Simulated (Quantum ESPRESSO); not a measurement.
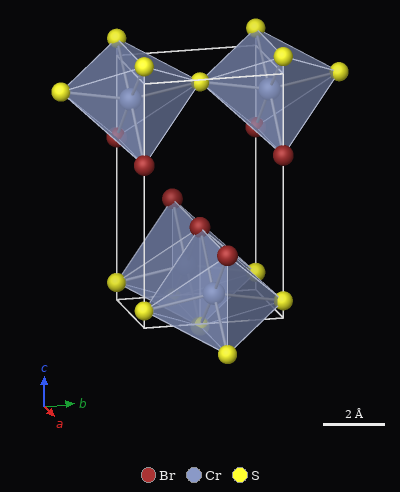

**Figure 1.** The structure (polyhedral view of the cell of the calculation, seen slightly off an axis; polyhedra are completed across the faces of the cell). An atom can appear more than once, as a periodic image.

Band-structure run, with input and output: CrSBr (part 1 of 2)

- system: CrSBr (Pmmn, 6 atoms in the cell)
- method: Kohn-Sham DFT of a periodic cell, r2SCAN, SG15 PBE 1.2, spin-polarised (Quantum ESPRESSO 7.5)

The structure derives from a Materials Project entry.

Output:
```
This program is part of the open-source Quantum ESPRESSO suite
     for quantum simulation of materials; please cite
         "P. Giannozzi et al., J. Phys.:Condens. Matter 21 395502 (2009);
         "P. Giannozzi et al., J. Phys.:Condens. Matter 29 465901 (2017);
         "P. Giannozzi et al., J. Chem. Phys. 152 154105 (2020);
          URL
     in publications or presentations arising from this work. More details at

     IMPORTANT: XC functional enforced from input :
     Exchange-correlation= R2SCAN
                           (   0   0   0   0   0 497 498)
     Any further DFT definition will be discarded
     Please, verify this is what you really want

     Subspace diagonalization in iterative solution of the eigenvalue problem:
     a serial algorithm will be used

     --------------------
     sticks:   dense  smooth     PW     G-vecs:    dense   smooth      PW
     Min         664     664    185                37710    37710    5553
     Max         665     665    186                37711    37711    5558
     Sum        1329    1329    371                75421    75421   11111

     Using Slab Decomposition

     bravais-lattice index     =            0
     lattice parameter (alat)  =       8.0000  a.u.
     unit-cell volume          =     953.7193 (a.u.)^3
     number of atoms/cell      =            6
     number of atomic types    =            3
     number of electrons       =        54.00
     number of Kohn-Sham states=           40
     kinetic-energy cutoff     =      70.0000  Ry
     charge density cutoff     =     280.0000  Ry
     scf convergence threshold =      1.0E-08
     mixing beta               =       0.3000
     number of iterations used =            8  plain     mixing
     Exchange-correlation= R2SCAN
                           (   0   0   0   0   0 497 498)

     celldm(1)=   8.000000  celldm(2)=   0.000000  celldm(3)=   0.000000
     celldm(4)=   0.000000  celldm(5)=   0.000000  celldm(6)=   0.000000

     crystal axes: (cart. coord. in units of alat)
               a(1) = (   0.836312   0.000000   0.000000 )
               a(2) = (   0.000000   1.123317   0.000000 )
               a(3) = (   0.000000   0.000000   1.982805 )

     reciprocal axes: (cart. coord. in units 2 pi/alat)
               b(1) = (  1.195727  0.000000  0.000000 )
               b(2) = (  0.000000  0.890220  0.000000 )
               b(3) = (  0.000000  0.000000  0.504336 )

     PseudoPot. # 1 for Br read from file:
     Br_ONCV_PBE-1.2.upf
     Pseudo is Norm-conserving, Zval =  7.0
     Generated using ONCVPSP code by D. R. Hamann
     Using radial grid of  602 points,  6 beta functions with:
                l(1) =   0
                l(2) =   0
                l(3) =   1
                l(4) =   1
                l(5) =   2
                l(6) =   2

     PseudoPot. # 2 for Cr read from file:
     Cr_ONCV_PBE-1.2.upf
     Pseudo is Norm-conserving, Zval = 14.0
     Generated using ONCVPSP code by D. R. Hamann
     Using radial grid of  602 points,  6 beta functions with:
                l(1) =   0
                l(2) =   0
                l(3) =   1
                l(4) =   1
                l(5) =   2
                l(6) =   2

     PseudoPot. # 3 for S  read from file:
     S_ONCV_PBE-1.2.upf
     Pseudo is Norm-conserving, Zval =  6.0
     Generated using ONCVPSP code by D. R. Hamann
     Using radial grid of  602 points,  4 beta functions with:
                l(1) =   0
                l(2) =   0
                l(3) =   1
                l(4) =   1

     atomic species   valence    mass     pseudopotential
     Br                7.00    79.90400     Br( 1.00)
     Cr               14.00    51.99610     Cr( 1.00)
     S                 6.00    32.06000     S ( 1.00)

     Starting magnetic structure
     atomic species   magnetization
     Br              0.000
     Cr              0.214
     S               0.000

     No symmetry found

   Cartesian axes

     site n.     atom                  positions (alat units)
         1        Br     tau(   1) = (   0.4181558   0.5616587   0.6623405  )
         2        Br     tau(   2) = (   0.0000000   0.0000000   1.3204647  )
         3        Cr     tau(   3) = (   0.0000000   0.5616587   0.2404282  )
         4        Cr     tau(   4) = (   0.4181558   0.0000000   1.7423769  )
         5        S      tau(   5) = (   0.0000000   0.0000000   0.1397849  )
         6        S      tau(   6) = (   0.4181558   0.5616587   1.8430202  )

     number of k points=     4  Fermi-Dirac smearing, width (Ry)=  0.0037
                       cart. coord. in units 2pi/alat
        k(    1) = (   0.0000000   0.0000000   0.0000000), wk =   0.1666667
        k(    2) = (   0.0000000  -0.4451102   0.0000000), wk =   0.1666667
        k(    3) = (   0.3985755   0.0000000   0.0000000), wk =   0.3333333
        k(    4) = (   0.3985755  -0.4451102   0.0000000), wk =   0.3333333

     Dense  grid:    75421 G-vectors     FFT dimensions: (  36,  48,  90)

     WARNING: libxc functional with ID  497 depends
      on external parameters: check the user_guide of
      QE if you need to modify them or to check their
      default values.

     WARNING: libxc functional with ID  498 depends
      on external parameters: check the user_guide of
      QE if you need to modify them or to check their
      default values.
     Generating pointlists ...
     new r_m :   0.2450 (alat units)  1.9603 (a.u.) for type    1
     new r_m :   0.2331 (alat units)  1.8651 (a.u.) for type    2
     new r_m :   0.2331 (alat units)  1.8651 (a.u.) for type    3

     Initial potential from superposition of free atoms

     starting charge      53.8245, renormalised to      54.0000
     Starting wfcs are random

     Self-consistent Calculation

     iteration #  1     ecut=    70.00 Ry     beta= 0.30
     Davidson diagonalization with overlap
     ethr =  1.00E-02,  avg # of iterations = 13.4

     total energy              =    -430.17594973 Ry
     estimated scf accuracy    <      13.05010633 Ry

     total magnetization       =     6.00 Bohr mag/cell
     absolute magnetization    =     6.68 Bohr mag/cell

     iteration #  2     ecut=    70.00 Ry     beta= 0.30
     Davidson diagonalization with overlap
     ethr =  1.00E-02,  avg # of iterations =  1.0

     total energy              =    -430.43263345 Ry
     estimated scf accuracy    <       5.80848895 Ry

     total magnetization       =     6.00 Bohr mag/cell
     absolute magnetization    =     6.96 Bohr mag/cell

     iteration #  3     ecut=    70.00 Ry     beta= 0.30
     Davidson diagonalization with overlap
     ethr =  1.00E-02,  avg # of iterations =  1.0

     total energy              =    -430.49128527 Ry
     estimated scf accuracy    <       0.46025115 Ry

     total magnetization       =     6.00 Bohr mag/cell
     absolute magnetization    =     6.98 Bohr mag/cell

     iteration #  4     ecut=    70.00 Ry     beta= 0.30
     Davidson diagonalization with overlap
     ethr =  8.52E-04,  avg # of iterations =  1.9

     total energy              =    -430.51489995 Ry
     estimated scf accuracy    <       0.01950786 Ry

     total magnetization       =     6.00 Bohr mag/cell
     absolute magnetization    =     7.19 Bohr mag/cell

     iteration #  5     ecut=    70.00 Ry     beta= 0.30
     Davidson diagonalization with overlap
     c_bands:  1 eigenvalues not converged
     ethr =  3.61E-05,  avg # of iterations = 11.2

     total energy              =    -430.52067775 Ry
     estimated scf accuracy    <       0.01093951 Ry

     total magnetization       =     6.00 Bohr mag/cell
     absolute magnetization    =     7.19 Bohr mag/cell

     iteration #  6     ecut=    70.00 Ry     beta= 0.30
     Davidson diagonalization with overlap
     ethr =  2.03E-05,  avg # of iterations =  2.1

     total energy              =    -430.52163351 Ry
     estimated scf accuracy    <       0.00148324 Ry

     total magnetization       =     6.00 Bohr mag/cell
     absolute magnetization    =     7.18 Bohr mag/cell

     iteration #  7     ecut=    70.00 Ry     beta= 0.30
     Davidson diagonalization with overlap
     ethr =  2.75E-06,  avg # of iterations =  6.8

     total energy              =    -430.52180809 Ry
     estimated scf accuracy    <       0.00050541 Ry

     total magnetization       =     6.00 Bohr mag/cell
     absolute magnetization    =     7.19 Bohr mag/cell

     iteration #  8     ecut=    70.00 Ry     beta= 0.30
     Davidson diagonalization with overlap
     ethr =  9.36E-07,  avg # of iterations =  2.2

     total energy              =    -430.52190276 Ry
     estimated scf accuracy    <       0.00017747 Ry

     total magnetization       =     6.00 Bohr mag/cell
     absolute magnetization    =     7.19 Bohr mag/cell

     iteration #  9     ecut=    70.00 Ry     beta= 0.30
     Davidson diagonalization with overlap
     ethr =  3.29E-07,  avg # of iterations =  2.4

     total energy              =    -430.52191687 Ry
     estimated scf accuracy    <       0.00001970 Ry

     total magnetization       =     6.00 Bohr mag/cell
     absolute magnetization    =     7.19 Bohr mag/cell

     iteration # 10     ecut=    70.00 Ry     beta= 0.30
     Davidson diagonalization with overlap
     ethr =  3.65E-08,  avg # of iterations =  4.4

     total energy              =    -430.52192527 Ry
     estimated scf accuracy    <       0.00002547 Ry

     total magnetization       =     6.00 Bohr mag/cell
     absolute magnetization    =     7.19 Bohr mag/cell

     iteration # 11     ecut=    70.00 Ry     beta= 0.30
     Davidson diagonalization with overlap
     ethr =  3.65E-08,  avg # of iterations =  1.1

     total energy              =    -430.52192634 Ry
     estimated scf accuracy    <       0.00000137 Ry

     total magnetization       =     6.00 Bohr mag/cell
     absolute magnetization    =     7.19 Bohr mag/cell

     iteration # 12     ecut=    70.00 Ry     beta= 0.30
     Davidson diagonalization with overlap
     ethr =  2.54E-09,  avg # of iterations =  3.8

     total energy              =    -430.52192672 Ry
     estimated scf accuracy    <       0.00000071 Ry

     total magnetization       =     6.00 Bohr mag/cell
     absolute magnetization    =     7.19 Bohr mag/cell

     iteration # 13     ecut=    70.00 Ry     beta= 0.30
     Davidson diagonalization with overlap
     ethr =  1.31E-09,  avg # of iterations =  2.2

     total energy              =    -430.52192685 Ry
     estimated scf accuracy    <       0.00000005 Ry

     total magnetization       =     6.00 Bohr mag/cell
     absolute magnetization    =     7.19 Bohr mag/cell

     iteration # 14     ecut=    70.00 Ry     beta= 0.30
     Davidson diagonalization with overlap
     ethr =  9.40E-11,  avg # of iterations =  3.8

     total energy              =    -430.52192687 Ry
     estimated scf accuracy    <       0.00000002 Ry

     total magnetization       =     6.00 Bohr mag/cell
     absolute magnetization    =     7.19 Bohr mag/cell

     iteration # 15     ecut=    70.00 Ry     beta= 0.30
     Davidson diagonalization with overlap
     ethr =  2.88E-11,  avg # of iterations =  3.1

     Magnetic moment per site  (integrated on atomic sphere of radius R)
     atom   1 (R=0.245)  charge=  4.7787  magn= -0.0332
     atom   2 (R=0.245)  charge=  4.7787  magn= -0.0332
     atom   3 (R=0.233)  charge= 11.8152  magn=  2.8863
     atom   4 (R=0.233)  charge= 11.8152  magn=  2.8863
     atom   5 (R=0.233)  charge=  4.1472  magn= -0.1634
     atom   6 (R=0.233)  charge=  4.1472  magn= -0.1634

     End of self-consistent calculation

 ------ SPIN UP ------------

          k = 0.0000 0.0000 0.0000 (  9369 PWs)   bands (ev):

   -70.2171 -70.2158 -40.9400 -40.9299 -40.9135 -40.9059 -40.8894 -40.8846
   -10.1331  -9.8306  -8.6840  -7.0327  -0.1147   0.3256   0.9437   1.6240
     2.2459   2.3345   2.4418   2.6911   3.0827   3.2890   3.4692   3.5011
     3.5359   3.9161   4.3895   4.7860   4.8320   5.0448   5.9927   6.0828
     7.3786   7.5389  10.7651  10.8006  12.5640  13.4684  13.5694  14.1334

          k = 0.0000-0.4451 0.0000 (  9412 PWs)   bands (ev):

   -70.2165 -70.2165 -40.9370 -40.9369 -40.9084 -40.9084 -40.8870 -40.8870
    -9.9127  -9.9127  -7.8733  -7.8733  -0.0286  -0.0286   1.1608   1.1608
     1.7584   1.7584   2.3090   2.3090   3.0558   3.0558   3.2705   3.2705
     3.9771   3.9772   4.4973   4.4973   4.5118   4.5118   7.6304   7.6304
     7.9724   7.9724  11.4956  11.4956  13.5820  13.5820  14.3309  14.3310

          k = 0.3986 0.0000 0.0000 (  9436 PWs)   bands (ev):
```

Timing: the r2SCAN band structure behind this (6 atoms in its input) took 9.8 min (wall time) on 2 MPI ranks of AMD EPYC 9R45 (Zen 5). The host was shared with other jobs.
